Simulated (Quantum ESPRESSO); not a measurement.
**YbS: which magnetic order is lowest**

Does YbS prefer parallel or opposed moments, or none?

Main program and level: Quantum ESPRESSO 7.5; PBE with U = 4.8 eV on Yb f (atomic projectors); plane waves with SSSP 1.3 efficiency PBE potentials, no spin-orbit coupling.

The database entry behind the starting cell differs from later determinations by our own check (about 0.3 % short), so it need not match the best structure at ambient conditions.

**1. The starting structure**

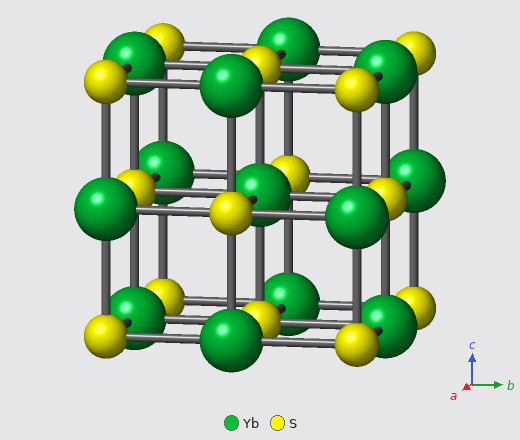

The cell as given, slightly off an axis (ytterbium green, sulfur yellow). This picture shows the conventional cell, with its axes. Some periodic images of atoms are drawn too.

The cell comes from the Crystallography Open Database.

**2. Run 1 (ferro +)**

The signs are those of the starting moments on the seeded atoms, the atoms that are given a moment.

Contents of pw.in:

```
&CONTROL
  calculation = 'scf'
  prefix = 'pwscf'
  outdir = './tmp'
  pseudo_dir = './pseudo'
  disk_io = 'nowf'
  tprnfor = .true.
  tstress = .true.
/
&SYSTEM
  ibrav = 0
  nat = 2
  ntyp = 2
  ecutwfc = 50
  ecutrho = 400
  nbnd = 22
  occupations = 'smearing'
  smearing = 'fd'
  degauss = 0.00734986
  nspin = 2
  starting_magnetization(1) = 0.0417
  starting_magnetization(2) = 0
/
&ELECTRONS
  conv_thr = 4d-09
  electron_maxstep = 150
  mixing_beta = 0.3
/
ATOMIC_SPECIES
Yb    173.0540 Yb.paw.z_24.atompaw.wentzcovitch.v1.2.upf
S      32.0600 s_pbe_v1.4.uspp.F.UPF
CELL_PARAMETERS bohr
   0.0000000000    5.3639876048    5.3639876048
   5.3639876048    0.0000000000    5.3639876048
   5.3639876048    5.3639876048    0.0000000000
ATOMIC_POSITIONS crystal
Yb      0.5000000000    0.5000000000    0.5000000000
S       0.0000000000    0.0000000000    0.0000000000
K_POINTS automatic
6 6 6 0 0 0
HUBBARD {atomic}
U Yb-4f 4.8000
```

Command:

```console
$ OMP_NUM_THREADS=1 mpirun -n 2 pw.x -nk 2 -in pw.in > pw.out
```

The log of the run:

```text
Program PWSCF v.7.5 starts

     file Yb.paw.z_24.atompaw.wentzcovitch.v1.2.upf: wavefunction(s)  6S 0P 5D 0D 4F 0F renormalized
     Message from routine setup:
     using ibrav=0 with symmetry is DISCOURAGED, use correct ibrav instead

     K-points division:     npool     =       2
     Subspace diagonalization in iterative solution of the eigenvalue problem:

     G-vector sticks info
     --------------------
     sticks:   dense  smooth     PW     G-vecs:    dense   smooth      PW
     Sum        1585     793    241                41655    14649    2445

     Using Slab Decomposition

     bravais-lattice index     =            0
     lattice parameter (alat)  =       7.5858  a.u.
     unit-cell volume          =     308.6692 (a.u.)^3
     number of atoms/cell      =            2
     number of atomic types    =            2
     number of electrons       =        30.00
     number of Kohn-Sham states=           22
     kinetic-energy cutoff     =      50.0000  Ry
     charge density cutoff     =     400.0000  Ry
     scf convergence threshold =      4.0E-09
     mixing beta               =       0.3000
     number of iterations used =            8  plain     mixing
     Exchange-correlation=  SLA  PW   PBX  PBC
                           (   1   4   3   4   0   0   0)
     Hubbard projectors: atomic
     Hubbard parameters of DFT+U (Dudarev formulation) in eV:
     U(Yb-4f) =  4.8000

     Internal variables: lda_plus_u =T, lda_plus_u_kind = 0

     Internal variables: orbital_resolved =F, hub_pot_fix =F, apply_U = F

     celldm(1)=   7.585824  celldm(2)=   0.000000  celldm(3)=   0.000000
     celldm(4)=   0.000000  celldm(5)=   0.000000  celldm(6)=   0.000000

     crystal axes: (cart. coord. in units of alat)
               a(1) = (   0.000000   0.707107   0.707107 )
               a(2) = (   0.707107   0.000000   0.707107 )
               a(3) = (   0.707107   0.707107   0.000000 )

     reciprocal axes: (cart. coord. in units 2 pi/alat)
               b(1) = ( -0.707107  0.707107  0.707107 )
               b(2) = (  0.707107 -0.707107  0.707107 )
               b(3) = (  0.707107  0.707107 -0.707107 )

     PseudoPot. # 1 for Yb read from file:
     Yb.paw.z_24.atompaw.wentzcovitch.v1.2.upf
     Pseudo is Projector augmented-wave + core cor, Zval = 24.0
     Generated using ATOMPAW code
     Shape of augmentation charge: BESSEL
     Using radial grid of 1117 points,  8 beta functions with:
                l(1) =   0
                l(2) =   0
                l(3) =   1
                l(4) =   1
                l(5) =   2
                l(6) =   2
                l(7) =   3
                l(8) =   3
     Q(r) pseudized with 0 coefficients

     PseudoPot. # 2 for S  read from file:
     s_pbe_v1.4.uspp.F.UPF
     Pseudo is Ultrasoft + core correction, Zval =  6.0
     Generated by new atomic code, or converted to UPF format
     Using radial grid of  907 points,  6 beta functions with:
                l(1) =   0
                l(2) =   0
                l(3) =   1
                l(4) =   1
                l(5) =   2
                l(6) =   2
     Q(r) pseudized with  8 coefficients,  rinner =    1.300   1.300   1.300
                                                       1.300   1.300

     atomic species   valence    mass     pseudopotential
     Yb               24.00   173.05400     Yb( 1.00)
     S                 6.00    32.06000     S ( 1.00)

     Starting magnetic structure
     atomic species   magnetization
     Yb              0.042
     S               0.000

     48 Sym. Ops., with inversion, found

   Cartesian axes

     site n.     atom                  positions (alat units)
         1        Yb     tau(   1) = (   0.7071068   0.7071068   0.7071068  )
         2        S      tau(   2) = (   0.0000000   0.0000000   0.0000000  )

     number of k points=    16  Fermi-Dirac smearing, width (Ry)=  0.0073
                       cart. coord. in units 2pi/alat
        k(    1) = (   0.0000000   0.0000000   0.0000000), wk =   0.0046296
        k(    2) = (   0.1178511   0.1178511  -0.1178511), wk =   0.0370370
        k(    3) = (   0.2357023   0.2357023  -0.2357023), wk =   0.0370370
        k(    4) = (  -0.3535534  -0.3535534   0.3535534), wk =   0.0185185
        k(    5) = (   0.2357023   0.0000000  -0.0000000), wk =   0.0277778
        [... 11 further k-points ...]

     Dense  grid:    41655 G-vectors     FFT dimensions: (  50,  50,  50)

     Smooth grid:    14649 G-vectors     FFT dimensions: (  36,  36,  36)

     Generating pointlists ...
     new r_m :   0.2917 (alat units)  2.2126 (a.u.) for type    1
     new r_m :   0.2917 (alat units)  2.2126 (a.u.) for type    2

     Initial potential from superposition of free atoms

     starting charge      29.9960, renormalised to      30.0000

     STARTING HUBBARD OCCUPATIONS:

     =================== HUBBARD OCCUPATIONS ===================
     ------------------------ ATOM    1 ------------------------
     Tr[ns(  1)] (up, down, total) =   7.00000  6.00000 13.00000
     Atomic magnetic moment for atom   1 =   1.00000
     [... lines left out ...]
     Number of occupied Hubbard levels =   13.0000

     Atomic wfc used for Hubbard projectors are NOT orthogonalized

     Starting wfcs are   36 randomized atomic wfcs
     Checking if some PAW data can be deallocated...

     Self-consistent Calculation

     iteration #  1     ecut=    50.00 Ry     beta= 0.30
     Davidson diagonalization with overlap
     ethr =  1.00E-02,  avg # of iterations =  7.1

     =================== HUBBARD OCCUPATIONS ===================
     ------------------------ ATOM    1 ------------------------
     Tr[ns(  1)] (up, down, total) =   7.01144  7.01044 14.02189
     Atomic magnetic moment for atom   1 =   0.00100
     [... lines left out ...]
     Number of occupied Hubbard levels =   14.0219

     total energy              =   -1035.34956346 Ry
     estimated scf accuracy    <       0.37448366 Ry

     total magnetization       =     0.00 Bohr mag/cell
     absolute magnetization    =     0.04 Bohr mag/cell

     iteration #  2     ecut=    50.00 Ry     beta= 0.30
     Davidson diagonalization with overlap
     ethr =  1.25E-03,  avg # of iterations =  2.4

     total energy              =   -1035.47443729 Ry
     estimated scf accuracy    <       0.02650527 Ry

     total magnetization       =     0.05 Bohr mag/cell
     absolute magnetization    =     0.09 Bohr mag/cell

     iteration #  3     ecut=    50.00 Ry     beta= 0.30
     Davidson diagonalization with overlap
     ethr =  8.84E-05,  avg # of iterations =  3.5

     total energy              =   -1035.48040034 Ry
     estimated scf accuracy    <       0.01213988 Ry

     total magnetization       =     0.01 Bohr mag/cell
     absolute magnetization    =     0.04 Bohr mag/cell

     [... further iterations left out ...]

     iteration # 10     ecut=    50.00 Ry     beta= 0.30
     Davidson diagonalization with overlap
     ethr =  3.95E-07,  avg # of iterations =  1.9

     total energy              =   -1035.48264690 Ry
     estimated scf accuracy    <       0.00002441 Ry

     total magnetization       =     0.00 Bohr mag/cell
     absolute magnetization    =     0.00 Bohr mag/cell

     iteration # 11     ecut=    50.00 Ry     beta= 0.30
     Davidson diagonalization with overlap
     ethr =  8.14E-08,  avg # of iterations =  1.9

     total energy              =   -1035.48264185 Ry
     estimated scf accuracy    <       0.00000901 Ry

     total magnetization       =     0.00 Bohr mag/cell
     absolute magnetization    =     0.00 Bohr mag/cell

     iteration # 12     ecut=    50.00 Ry     beta= 0.30
     Davidson diagonalization with overlap
     ethr =  3.00E-08,  avg # of iterations =  2.1

     total energy              =   -1035.48264402 Ry
     estimated scf accuracy    <       0.00000075 Ry

     total magnetization       =     0.00 Bohr mag/cell
     absolute magnetization    =     0.00 Bohr mag/cell

     iteration # 13     ecut=    50.00 Ry     beta= 0.30
     Davidson diagonalization with overlap
     ethr =  2.51E-09,  avg # of iterations =  3.0

     Magnetic moment per site  (integrated on atomic sphere of radius R)
     atom   1 (R=0.292)  charge= 21.7848  magn= -0.0000
     atom   2 (R=0.292)  charge=  5.2640  magn= -0.0000

     End of self-consistent calculation

     =================== HUBBARD OCCUPATIONS ===================
     ------------------------ ATOM    1 ------------------------
     Tr[ns(  1)] (up, down, total) =   6.94006  6.94006 13.88012
     Atomic magnetic moment for atom   1 =  -0.00000
     [... lines left out ...]
     Number of occupied Hubbard levels =   13.8801

     [... lines left out ...]
     the Fermi energy is    12.0025 ev

!    total energy              =   -1035.48264446 Ry
     estimated scf accuracy    <          3.4E-09 Ry
     smearing contrib. (-TS)   =      -0.00082524 Ry
     internal energy E=F+TS    =   -1035.48181922 Ry

     The total energy is F=E-TS. E is the sum of the following terms:
     one-electron contribution =    -391.43199196 Ry
     hartree contribution      =     179.63154948 Ry
     xc contribution           =     -47.05106216 Ry
     ewald contribution        =    -290.80778052 Ry
     Hubbard energy            =       0.02095516 Ry
     one-center paw contrib.   =    -485.84348922 Ry

     total magnetization       =    -0.00 Bohr mag/cell
     absolute magnetization    =     0.00 Bohr mag/cell

     convergence has been achieved in  13 iterations

     Forces acting on atoms (cartesian axes, Ry/au):

     atom    1 type  1   force =     0.00000000    0.00000000   -0.00000000
     atom    2 type  2   force =    -0.00000000    0.00000000   -0.00000000

     Total force =     0.000000     Total SCF correction =     0.000000

     Computing stress (Cartesian axis) and pressure

          total   stress  (Ry/bohr**3)                   (kbar)     P=        4.88
   0.00003316  -0.00000000  -0.00000000            4.88       -0.00       -0.00
  -0.00000000   0.00003316  -0.00000000           -0.00        4.88       -0.00
  -0.00000000  -0.00000000   0.00003316           -0.00       -0.00        4.88

=------------------------------------------------------------------------------=
   JOB DONE.
=------------------------------------------------------------------------------=
```

Run time: 42 s. Hardware: 2 MPI ranks of Arm Neoverse V2, shared host; peak memory 0.46 GiB; 85 s of CPU time.

The spin moment in the atom's sphere vanishes on all atoms.

Numbers from this step:

```yaml
smearing_term_ts: 0.01123 eV
pressure: 0.4878 GPa
magnetization: 0 μB
absolute_magnetization: 0 μB
final_state: non-magnetic
```

(Continued in part 2 of 2.)

[Logs and program files are shortened in this print: banners, set-up blocks, solver, clock and traceback lines can be left out without a mark of their own.]

[Logs are printed without paths, hosts, clocks, repeated set-up lines and the standing remarks that a program may print on its own settings, such as how far it seeks lower states.]

[Hosts, paths, dates, database ids (printed as entryN), source tags and the programs' standing remarks are cut or masked in the printed files.]

[Where a cell is said to come from a database of computed structures, the database is the Materials Project.]
